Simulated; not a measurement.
# TaN (P-6m2): modes against uniaxial strain along c, part 2 of 2

Aim: how do the optical modes of TaN (P-6m2) shift and split under this strain?

DFT LDA, scalar-relativistic, plane waves, PAW; PAW set soft_1.

So far, highest optical mode at the zone centre (no LO-TO term) (cm⁻¹): step 5 (modes at rest) 568; step 7 (strain 4 %) 507.

### Step 8. A member of the series: uniaxial strain of -4 % along c

The cell takes a uniaxial strain of -4 % along c. The strained length and the angles are held, while the rest of the cell and the atoms relax.

Contents of input.yaml:

```yaml
crystal:
  lattice:
    - [2.9235925841, 0.0, 0.0]
    - [-1.4617962921, 2.5319054481, 0.0]
    - [0.0, 0.0, 2.7376269065]
  atoms:
    - { symbol: "N", position: [0.6666666656, 0.3333333344, 0.0] }
    - { symbol: Ta, position: [1.1e-09, -1.1e-09, 0.5] }
kpoints:
  mp_grid: { grid: [18, 18, 16] }
hamiltonian:
  xc: lda
  pseudopotentials: { kind: paw, paw: { folder: soft_1 }, xc_functional: pbe }
scf:
  occupations: { method: methfessel_paxton, width: 0.2 }
output:
  forces: true
  stress: true
  eigenvalues: true
relax:
  adjacent_minimum: "off"
  f_tol: 0.001
  max_steps: 60
  cell: { stress_tol: 0.01, fix: [c, angles] }
```

The run is started by

```bash
$ dft run input.yaml --threads 4 --pin off --max-ram 10240MiB --backend cpu --events-out ev --progress --plain --runs-dir out
```

Numbers of over 12 decimals in the logs are rounded to 6 here.

What it wrote:

```text
[...]
Crystal: 2 atoms, lattice volume = 20.265 Å³
Basis set: ecut = 420 eV, 405 PW (Γ)
Bands: 13, of which v1, the nominal top of the filled ones, is band 9 counted from 1 (8 counted from 0)
Symmetry: 4 space group operations
k-points: 819 of 5184 (time reversal used)
[...]
--- Relaxed structure (5 steps of the walk, 5 accepted, 2 SCFs on fresh bases) ---
[...]
cell:  # Å, volume = 20.3491 Å³
    - [2.929682, 2.8927530217615958e-11, 0.0]
    - [-1.464841, 2.537179, 0.0]
    - [0.0, 0.0, 2.7376269065]
  atoms:
    - { symbol: N, position: [0.666667, 0.333333, 0.0] }
    - { symbol: Ta, position: [-1.8509672828861119e-9, 1.8509672425440291e-9, 0.500000] }
[key lines of the parts left out:]
SCF converged after 4 iterations
Free energy (F): -10059.939640 eV
Fermi energy:    21.042935 eV
P = ⅓ Tr σ = 12.2275 GPa (122.275 kbar)
```

Run time: 30 s. Hardware: 4 threads of Arm Neoverse V2, shared host; peak memory 0.58 GiB; 1.9 min of CPU time.

Step by step:

| step | energy less that of the first step (eV) | largest force component (eV/Å) | pressure (GPa) | volume (Å³) |
| --- | --- | --- | --- | --- |
| 1 | 0.0000 | 0.0000 | 13.91 | 20.26 |
| 2 | 0.0001 | 0.0000 | 10.98 | 20.41 |
| 3 | -0.0003 | 0.0000 | 12.22 | 20.35 |
| 4 | -0.0003 | 0.0000 | 12.23 | 20.35 |
| 5* | -0.0005 | 0.0000 | 12.24 | 20.35 |
| 6 | -0.0005 | 0.0000 | 12.23 | 20.35 |
| 7* | -0.0005 | 0.0000 | 12.23 | 20.35 |

Relaxation steps marked * repeat the geometry before them on a plane-wave basis chosen anew for their cell, so energy and pressure can jump there.

| conventional cell, symmetrised | before | after | change |
| --- | --- | --- | --- |
| a (Å) | 2.924 | 2.930 | +0.2 % |
| b (Å) | 2.924 | 2.930 | +0.2 % |
| c (Å) | 2.738 | 2.738 | +0.0 % |
| volume (Å³/atom) | 10.13 | 10.17 | +0.4 % |

Final coordinates:

```cif
data_structure
_symmetry_space_group_name_H-M 'P 1'
_symmetry_Int_Tables_number 1
_cell_length_a 2.9297
_cell_length_b 2.9297
_cell_length_c 2.7376
_cell_angle_alpha 90.000
_cell_angle_beta 90.000
_cell_angle_gamma 120.000
_cell_volume 20.35
loop_
_atom_site_label
_atom_site_type_symbol
_atom_site_fract_x
_atom_site_fract_y
_atom_site_fract_z
_atom_site_occupancy
N1 N 0.66667 0.33333 0.00000 1
Ta2 Ta 0.00000 0.00000 0.50000 1
```

This step gave:

| Item | Value |
| --- | --- |
| pressure | 12.23 GPa |
| volume per atom | 10.17 Å³ |

The largest force component left is 2.6e-4 meV/Å.

### Step 9. Modes of this member: uniaxial strain of -4 % along c

The zone-centre modes follow for uniaxial strain of -4 % along c.

input.yaml, the sections that differ from step 8:

```yaml
crystal:
  lattice:
    - [2.9296820716, 0.0, 0.0]
    - [-1.4648410358, 2.537179099, 0.0]
    - [0.0, 0.0, 2.7376269065]
  atoms:
    - { symbol: "N", position: [0.6666666685, 0.3333333315, 0.0] }
    - { symbol: Ta, position: [-1.9e-09, 1.9e-09, 0.5] }
output:
  eigenvalues: true
phonons:
  method: dfpt
# kpoints, hamiltonian, scf: as in step 8
# relax: removed
```

What it wrote:

```text
[...]
Crystal: 2 atoms, lattice volume = 20.349 Å³
Basis set: ecut = 420 eV, 405 PW (Γ), exchange–correlation on 40×40×40 points (8 copies of the dense FFT grid, shifted against one another)
Bands: 13, of which v1, the nominal top of the filled ones, is band 9 counted from 1 (8 counted from 0)
Symmetry: 12 space group operations
k-points: 819 of 5184 (irreducible under 4 space group operations, time reversal used)
[...]
k-point 2: bands = [... 5 lower, 15.8937, 16.0033, 16.0033, 19.0883, 23.4033, 23.4033, 23.9410, 26.5198]
  k-point 818: bands = [... 5 lower, 12.8902, 13.8759, 16.8787, 20.2039, 25.2531, 26.7756, 27.5446, 28.6215]
[...]
ASR residual: 8.483e-5 → 0.000e0 eV/Å²; symmetrization residual: 2.553e-6 eV/Å²
  ASR residual per site (eV/Å²): 2.10e-5 8.48e-5
  Γ frequencies (cm⁻¹): 0.00 0.00 0.00 570.29 570.29 623.65
[...]
[key lines of the parts left out:]
SCF converged after 8 iterations
Free energy (F): -10059.939640 eV
Fermi energy:    21.042936 eV
```

It took 20 s on 4 threads; peak memory 0.86 GiB; 72 s of CPU time.

This step gave:

| Quantity | Value |
| --- | --- |
| sum-rule residual before enforcement | 8.48e-5 eV/Å² |
| highest optical mode at the zone centre (no LO-TO term) | 623.6 cm⁻¹ |
| lowest optical zone-centre mode | 570.3 cm⁻¹ |

Patterns of degenerate modes are one choice out of their space. Modes at Γ, with each element's share of the kinetic energy:

| mode | frequency (cm⁻¹) | symmetry | N % | Ta % |
| --- | --- | --- | --- | --- |
| 1 | 0.0 | acoustic | 7 | 93 |
| 2 | 0.0 | acoustic | 7 | 93 |
| 3 | 0.0 | acoustic | 7 | 93 |
| 4 | 570.3 | E' | 93 | 7 |
| 5 | 570.3 | E' | 93 | 7 |
| 6 | 623.6 | A2'' | 93 | 7 |

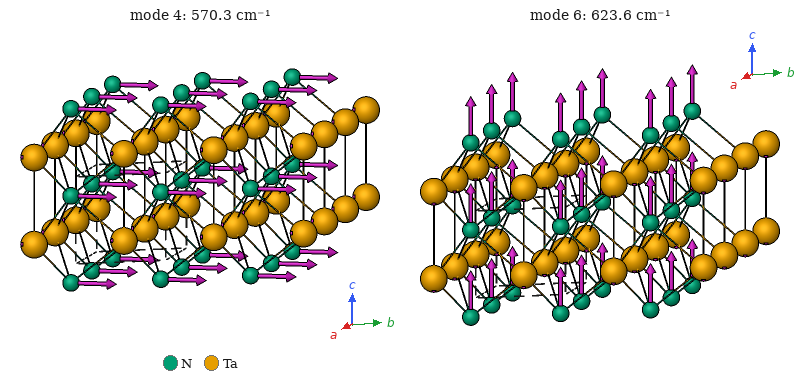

Displacement patterns of modes 4 and 6 at Γ; arrows are exaggerated. 3×3×2 cells are drawn. Some periodic images of atoms are drawn too.

The lowest optical mode is real, 570 cm⁻¹, and the highest lies at 623.6 cm⁻¹.

Between step 5 and this run (strain -4 %) the value for the highest optical mode at the zone centre (no LO-TO term) moves from 568 cm⁻¹ to 624 cm⁻¹ (+10 %).

### Step 10. All members side by side

The members are set side by side, also those not shown above.

Stress is positive in compression; energies are extrapolated to zero smearing, and E0 is that at rest; the edges not held and the atoms are relaxed in each cell; all runs use 18×18×16 k points and Methfessel-Paxton smearing of 0.2 eV. State of the crystal along the series:

| strain (%) | stress along the axis (GPa) | free strain along a (%) | free strain along b (%) | E - E0 (meV/atom) |
| --- | --- | --- | --- | --- |
| -4 | 36.68 | 0.7973 | 0.7973 | 46.7 |
| -3 | 26.84 | 0.5878 | 0.5878 | 25.76 |
| -2 | 17.46 | 0.3849 | 0.3849 | 11.22 |
| -1 | 8.522 | 0.1891 | 0.1891 | 2.734 |
| 0 | -6.67e-4 | 0 | 0 | 0 |
| 1 | -8.121 | -0.1822 | -0.1822 | 2.685 |
| 2 | -15.86 | -0.3569 | -0.3569 | 10.49 |
| 3 | -23.23 | -0.5234 | -0.5234 | 23.13 |
| 4 | -30.27 | -0.6816 | -0.6816 | 40.36 |

Optical modes are counted from below at rest and tracked from member to member by their patterns, and modes that stay within 0.3 cm⁻¹ of each other stand once; labels, where given, are those at rest; the edges not held and the atoms are relaxed in each cell; all runs use 18×18×16 k points and Methfessel-Paxton smearing of 0.2 eV. Optical modes along the series:

| strain (%) | optical mode 1 E' (cm⁻¹) | optical mode 2 A2'' (cm⁻¹) |
| --- | --- | --- |
| -4 | 570.3 | 623.6 |
| -3 | 564.4 | 611.2 |
| -2 | 558.2 | 597.8 |
| -1 | 551.4 | 583.3 |
| 0 | 543.7 | 567.9 |
| 1 | 535 | 551.6 |
| 2 | 525.8 | 534.3 |
| 3 | 516.3 | 515.9 |
| 4 | 506.8 | 496.4 |

Value and slope at zero strain of a cubic (a lower polynomial where under five rows exist) through the rows within 2 % of rest. Slopes at rest:

| mode | frequency (cm⁻¹) | shift per percent of strain (cm⁻¹) | shift per GPa of compressive stress (cm⁻¹) |
| --- | --- | --- | --- |
| optical mode 1 E' | 543.7 | -8.22 | 0.99 |
| optical mode 2 A2'' | 567.9 | -15.86 | 1.91 |

### Step 11. Summary of results

```yaml
members: 9
highest_optical_mode_at_the_zone_centre_no_lo_to_term_at_rest: 567.9 cm⁻¹
young_s_modulus_along_c: 832 GPa
optical_mode_1_e_shift_per_percent: -8.22 cm⁻¹
optical_mode_2_a2_shift_per_percent: -15.86 cm⁻¹
```

What this shows: The stress changes by 8.32 GPa for each percent, a Young’s modulus of 832 GPa along c. For each percent the free edge responds with -0.19 %. The fastest shift in the table of slopes is -15.9 cm⁻¹ for each percent (optical mode 2 A2''), or 1.9 cm⁻¹ for each GPa of compressive stress. For small strain, the measured shift of a line that Raman or infrared light can see, divided by its slope, estimates the stress, if the state of stress is of this kind. These are harmonic frequencies at zero temperature: anharmonic shifts, linewidths and thermal expansion are left out. Spin-orbit coupling is left out, which can matter for the heavy elements here. With no gap, or one that is small against the smearing, the frequencies hang on the k mesh and the smearing, most of all near Kohn anomalies. The PAW files were made for PBE; the program adapts parts of them to the functional of the run, but their partial waves stay those of PBE, an approximation that was not tested in this session. Only the zone centre was solved, so an instability at another wavevector cannot show here.

[Logs are printed without paths, hosts, clocks, repeated set-up lines and the standing remarks that a program may print on its own settings, such as how far it seeks lower states.]

[Hosts, paths, dates, database ids (printed as entryN), source tags and the programs' standing remarks are cut or masked in the printed files.]
